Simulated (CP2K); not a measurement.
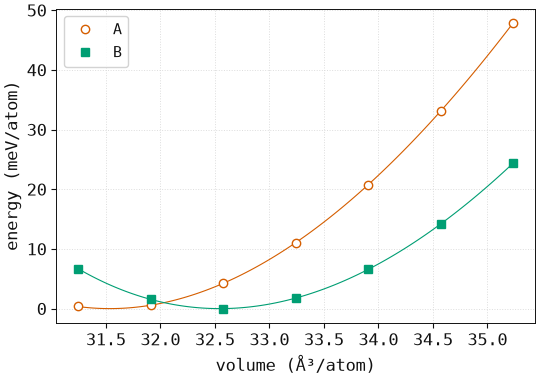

The figure compares two calculations of the energy against volume, each curve from its own zero. The first is for Y, space group Fm-3m (No. 225).

The cell holds 1 atom.

Method: DFT in Gaussian orbitals with a plane-wave density, no spin polarisation; energies at scaled volumes of the given cell, shape and fractions fixed, counted from the fit's minimum, third-order Birch-Murnaghan fit (CP2K 2026.2). Level: PBE.

k mesh 9×9×9; occupations Fermi–Dirac; smearing width 0.05 eV; potentials GTH PBE with UZH TZVP basis; density cutoff 6123 eV; program settings ngrids 5, basis sets Y TZVP-MOLOPT-PBE-GTH-q11, cutoff ry 450 Ry, rel cutoff ry 60 Ry.

In the second, the level changes from PBE to PBE with D4. The second calculation uses smearing width 0.2 eV and occupations Methfessel–Paxton.

### Which of A and B is the second calculation, and what did the change do?

A. The equilibrium volume falls from 32.55 to 31.54 Å³/atom (−3.1 %) and the bulk modulus rises from 39.1 to 41.3 GPa (+5.6 %).

V0 and the bulk modulus come from third-order Birch–Murnaghan fits.

Wall times: PBE+D4 equation of state, 5.5 min; PBE equation of state, 5.9 min. They ran on one thread of Arm Neoverse V2. The times give a sense of scale, and aren't a controlled comparison. The hosts were shared with other jobs.
